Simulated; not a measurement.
# CH₅FOSi₂: one molecule under many settings

How do the results and run time of CH₅FOSi₂ respond when the settings are drawn wide?

Method: the settings change from run to run; program: unnamed code, Gaussian basis.

**1. The molecule**

The geometry comes from an earlier relaxation with PBE0-D4 in a triple-zeta def2 set; it is a stationary point, not always the lowest conformer.

SMILES `OC1(F)[SiH2][SiH2]1`, 10 atoms, charge 0, spin multiplicity 1.

Atoms are counted from 1 here; the program's logs count them from 0.

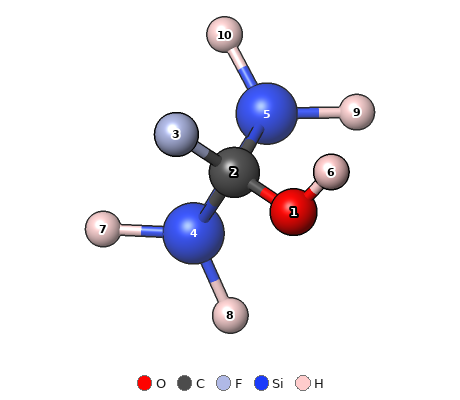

The structure; oxygen red, carbon dark grey, fluorine light blue, silicon blue, hydrogen pink; atoms are numbered from 1 in the order of the file.

**2. B2PLYP/def2-TZVPD**

This run has atoms shaken by 0.08 Å, finite nuclei.

Contents of in.yaml:

```yaml
crystal:
  periodic: [false, false, false]
  atoms:
    - {symbol: O, position_ang: [-1.663414, 0.665434, 0.196740]}
    - {symbol: C, position_ang: [-0.489599, 0.467071, -0.329237]}
    - {symbol: F, position_ang: [-0.450248, 0.936088, -1.728198]}
    - {symbol: Si, position_ang: [0.066037, -1.440621, -0.291418]}
    - {symbol: Si, position_ang: [1.160687, 0.446072, 0.601305]}
    - {symbol: H, position_ang: [-1.782573, 1.618193, 0.416355]}
    - {symbol: H, position_ang: [0.698060, -1.961033, -1.477108]}
    - {symbol: H, position_ang: [-0.732680, -2.364504, 0.543849]}
    - {symbol: H, position_ang: [1.002069, 0.696132, 1.994426]}
    - {symbol: H, position_ang: [2.290283, 1.025063, 0.027516]}
basis:
  gaussian: {orbitals: def2-TZVPD, nuclear_model: gaussian}
hamiltonian: {xc: {name: B2PLYP}}
```

On the command line:

```sh
$ dft run in.yaml --threads 4 --pin off --events-out ev --progress --plain --max-ram 10444MiB
```

The program printed:

```text
Functional definition: B2PLYP
  name "B2PLYP"
  cite "Grimme, J. Chem. Phys. 124, 034108 (2006) doi:10.1063/1.2148954"
  cite "Becke, Phys. Rev. A 38, 3098 (1988) doi:10.1103/PhysRevA.38.3098"
  cite "Lee, Yang & Parr, Phys. Rev. B 37, 785 (1988) doi:10.1103/PhysRevB.37.785"
  parameter a = 0.53
  parameter c = 0.27
  exchange = (1 - a)*b88_x + a*exact_x
  correlation = (1 - c)*lyp_c + c*(mp2_os + mp2_ss)
1651 factors; integrals over basis functions are off by at most 8.2e-4 eV
mean field evaluation 1: about -21616.4541 eV, gradient 4.2e1 eV
mean field evaluation 2: about -21616.5380 eV, gradient 4.2e1 eV
mean field evaluation 4: about -21619.7718 eV, gradient 2.8e0 eV
mean field evaluation 8: about -21619.7982 eV, gradient 1.2e-1 eV
mean field evaluation 16: about -21619.7983 eV, gradient 5.3e-5 eV
mean field -21619.79827811 eV, -794.5129322948 hartree, gradient 4.4e-6 eV, S^2 0.000000; 0 other end points of the search recorded, 0 dependent functions left out
13 core orbitals not correlated: weight in the atoms' cores, before any rotation towards them, 1.000 or more for the frozen orbitals, at most 0.000 for the correlated occupied ones
reference -21619.79847602 eV, -794.5129395679 hartree; 15, 15 occupied and 220, 220 virtual orbitals, 1651 factors
second order -29.37588871 eV of doubles, -0.00000000 eV of singles
Total energy: -21627.72996597 eV, -794.8044164475 hartree
```

It took 26 s on 4 threads, shared host; peak memory 0.8 GiB.

**3. RPA/def2-SVP**

This run has unrestricted orbitals, a grid of angular degree 11.

Contents of in.yaml:

```yaml
crystal:
  periodic: [false, false, false]
  atoms:
    - {symbol: O, position_ang: [-1.696753, 0.680137, 0.159339]}
    - {symbol: C, position_ang: [-0.493495, 0.391668, -0.436994]}
    - {symbol: F, position_ang: [-0.397616, 0.959338, -1.695656]}
    - {symbol: Si, position_ang: [0.085247, -1.432179, -0.258267]}
    - {symbol: Si, position_ang: [1.115659, 0.394086, 0.639988]}
    - {symbol: H, position_ang: [-1.683604, 1.590052, 0.478327]}
    - {symbol: H, position_ang: [0.668742, -2.028088, -1.482526]}
    - {symbol: H, position_ang: [-0.782721, -2.343709, 0.522737]}
    - {symbol: H, position_ang: [0.919280, 0.799487, 2.053971]}
    - {symbol: H, position_ang: [2.348459, 0.938206, 0.021881]}
basis:
  gaussian: {orbitals: def2-SVP, final_grid: {core_spheres: 5, valence_spheres: 4, degree: 11}}
magnetization: {spin_polarized: true, initial_magnetization: 0}
hamiltonian: {xc: {name: HF}}
correlation: {method: rpa}
```

The command is unchanged.

The program printed:

```text
Functional definition: HF
  name "HF"
  cite "Fock, Z. Phys. 61, 126 (1930) doi:10.1007/BF01340294"
  parent pbe
  exchange = exact_x
  correlation = 0
991 factors; integrals over basis functions are off by at most 1.2e-3 eV
mean field evaluation 1: about -21562.1371 eV, gradient 2.3e1 eV
mean field evaluation 2: about -21562.1985 eV, gradient 2.3e1 eV
mean field evaluation 4: about -21565.0775 eV, gradient 2.6e0 eV
mean field evaluation 8: about -21565.1393 eV, gradient 1.6e-1 eV
mean field -21565.13963746 eV, -792.5042643001 hartree, gradient 3.5e-6 eV, S^2 0.000000; 0 other end points of the search recorded, 0 dependent functions left out
13 core orbitals not correlated: weight in the atoms' cores, before any rotation towards them, 1.000 or more for the frozen orbitals, at most 0.000 for the correlated occupied ones
reference -21565.13963746 eV, -792.5042643001 hartree; 15, 15 occupied and 75, 75 virtual orbitals, 991 factors
Total energy: -21586.95422169 eV, -793.3059354840 hartree
```

It took 5.5 s on 4 threads, shared host.

⟨S²⟩ 0.000.

**4. RPBE/def2-mTZVPP**

Set apart from the defaults: atoms shaken by 0.15 Å, D3(BJ) with three-body dispersion.

Contents of in.yaml:

```yaml
crystal:
  periodic: [false, false, false]
  atoms:
    - {symbol: O, position_ang: [-1.510850, 0.477886, 0.127833]}
    - {symbol: C, position_ang: [-0.655404, 0.389008, -0.108911]}
    - {symbol: F, position_ang: [-0.555339, 0.734163, -1.589753]}
    - {symbol: Si, position_ang: [0.380870, -1.361116, -0.211347]}
    - {symbol: Si, position_ang: [0.974109, 0.334747, 0.834100]}
    - {symbol: H, position_ang: [-1.568642, 1.512918, 0.195380]}
    - {symbol: H, position_ang: [0.674630, -1.917926, -1.441749]}
    - {symbol: H, position_ang: [-0.957327, -2.492325, 0.223038]}
    - {symbol: H, position_ang: [1.017565, 0.725992, 2.174262]}
    - {symbol: H, position_ang: [2.577647, 0.998424, -0.238333]}
basis:
  gaussian: {orbitals: def2-mTZVPP}
hamiltonian: {xc: {name: RPBE}, dispersion: d3bjatm}
output: {forces: true}
```

Launched as before.

The program printed, cut to the lines that bear on the results:

```text
Functional definition: RPBE
  name "RPBE"
  cite "Hammer, Hansen & Nørskov, Phys. Rev. B 59, 7413 (1999) doi:10.1103/PhysRevB.59.7413"
  cite "Perdew, Burke & Ernzerhof, Phys. Rev. Lett. 77, 3865 (1996) doi:10.1103/PhysRevLett.77.3865"
[...]
1265 factors; their error is unknown
[...]
mean field -21619.71460353 eV, -794.5098573107 hartree, gradient 5.0e-5 eV, S^2 0.000000; 0 other end points of the search recorded, 0 dependent functions left out
[...]
reference -21619.71464739 eV, -794.5098589227 hartree; 28, 28 occupied and 118, 118 virtual orbitals, 1265 factors
Total energy: -21621.42706263 eV, -794.5727890221 hartree
Atom 0 at    -1.510850     0.477886     0.127833 Å, force   -86.159599    11.423616    25.664227 eV/Å
Atom 1 at    -0.655404     0.389008    -0.108911 Å, force    86.354967   -13.370111   -24.753483 eV/Å
Atom 2 at    -0.555339     0.734163    -1.589753 Å, force     1.569598     1.176952    -2.274722 eV/Å
Atom 3 at     0.380870    -1.361116    -0.211347 Å, force    -3.712632    -4.261657     0.941162 eV/Å
Atom 4 at     0.974109     0.334747     0.834100 Å, force     4.420169     3.549722    -2.153748 eV/Å
Atom 5 at    -1.568642     1.512918     0.195380 Å, force    -3.286507     1.511569     0.732805 eV/Å
Atom 6 at     0.674630    -1.917926    -1.441749 Å, force     1.084846    -0.568034    -2.135448 eV/Å
Atom 7 at    -0.957327    -2.492325     0.223038 Å, force     1.554191     1.003305     0.123764 eV/Å
Atom 8 at     1.017565     0.725992     2.174262 Å, force     0.174391     0.296555     2.338624 eV/Å
Atom 9 at     2.577647     0.998424    -0.238333 Å, force    -1.999425    -0.761916     1.516819 eV/Å
Dipole moment:    -0.189975     0.221125     0.560509 e Å
```

Run time: 5 s. Hardware: 4 threads, shared host.

Largest force 90.822 eV/Å, dipole 3.03 D.

**5. B3LYP/cc-pVTZ-DK**

Set apart from the defaults: multiplicity 3, atoms shaken by 0.08 Å, finite nuclei, D3(BJ) with three-body dispersion.

Contents of in.yaml:

```yaml
crystal:
  periodic: [false, false, false]
  atoms:
    - {symbol: O, position_ang: [-1.696134, 0.797056, 0.053406]}
    - {symbol: C, position_ang: [-0.462928, 0.369391, -0.547987]}
    - {symbol: F, position_ang: [-0.472721, 1.009566, -1.687033]}
    - {symbol: Si, position_ang: [0.281066, -1.535990, -0.234026]}
    - {symbol: Si, position_ang: [1.015172, 0.379377, 0.622250]}
    - {symbol: H, position_ang: [-1.757123, 1.514932, 0.551974]}
    - {symbol: H, position_ang: [0.740439, -1.946114, -1.459857]}
    - {symbol: H, position_ang: [-0.792665, -2.448327, 0.468873]}
    - {symbol: H, position_ang: [0.910393, 0.858682, 2.050635]}
    - {symbol: H, position_ang: [2.438101, 0.946335, -0.062684]}
basis:
  gaussian: {orbitals: cc-pVTZ-DK, nuclear_model: gaussian}
magnetization: {spin_polarized: true, initial_magnetization: 2}
hamiltonian: {xc: {name: B3LYP}, dispersion: d3bjatm}
output: {forces: true}
```

The command is unchanged.

The program printed, cut to the lines that bear on the results:

```text
Functional definition: B3LYP
  name "B3LYP"
  cite "Stephens, Devlin, Chabalowski & Frisch, J. Phys. Chem. 98, 11623 (1994) doi:10.1021/j100096a001"
  cite "Becke, Phys. Rev. A 38, 3098 (1988) doi:10.1103/PhysRevA.38.3098"
  cite "Lee, Yang & Parr, Phys. Rev. B 37, 785 (1988) doi:10.1103/PhysRevB.37.785"
  cite "Vosko, Wilk & Nusair, Can. J. Phys. 58, 1200 (1980) doi:10.1139/p80-159"
[...]
1348 factors; their error is unknown
[...]
mean field -21671.58927859 eV, -796.4162164575 hartree, gradient 6.4e-7 eV, S^2 2.006393; 7 other end points of the search recorded, 0 dependent functions left out
[...]
reference -21671.58954498 eV, -796.4162262471 hartree; 29, 27 occupied and 199, 201 virtual orbitals, 1348 factors
Total energy: -21672.00101388 eV, -796.4313474501 hartree
Relativity: scalar
Atom 0 at    -1.696134     0.797056     0.053406 Å, force     0.580446    -6.713027    -4.083843 eV/Å
Atom 1 at    -0.462928     0.369391    -0.547987 Å, force    -1.983562     2.409154     1.624706 eV/Å
Atom 2 at    -0.472721     1.009566    -1.687033 Å, force     0.320285     0.717475    -2.657657 eV/Å
Atom 3 at     0.281066    -1.535990    -0.234026 Å, force    -1.109257     0.568966     3.876448 eV/Å
Atom 4 at     1.015172     0.379377     0.622250 Å, force     2.207553    -1.362977     0.508081 eV/Å
Atom 5 at    -1.757123     1.514932     0.551974 Å, force     0.340060     4.932715     3.443631 eV/Å
Atom 6 at     0.740439    -1.946114    -1.459857 Å, force     0.116102    -1.031249    -2.664790 eV/Å
Atom 7 at    -0.792665    -2.448327     0.468873 Å, force     1.045848     0.246035    -0.668174 eV/Å
Atom 8 at     0.910393     0.858682     2.050635 Å, force     0.182947     0.509739    -0.094110 eV/Å
Atom 9 at     2.438101     0.946335    -0.062684 Å, force    -1.700422    -0.276832     0.715707 eV/Å
Dipole moment:    -0.016414     0.159480     0.113719 e Å
```

Wall time 67 s (4 threads, shared host); peak memory 1.1 GiB.

Largest force 7.879 eV/Å, dipole 0.94 D, ⟨S²⟩ 2.006.

(Part 1 of 2 ends here.)
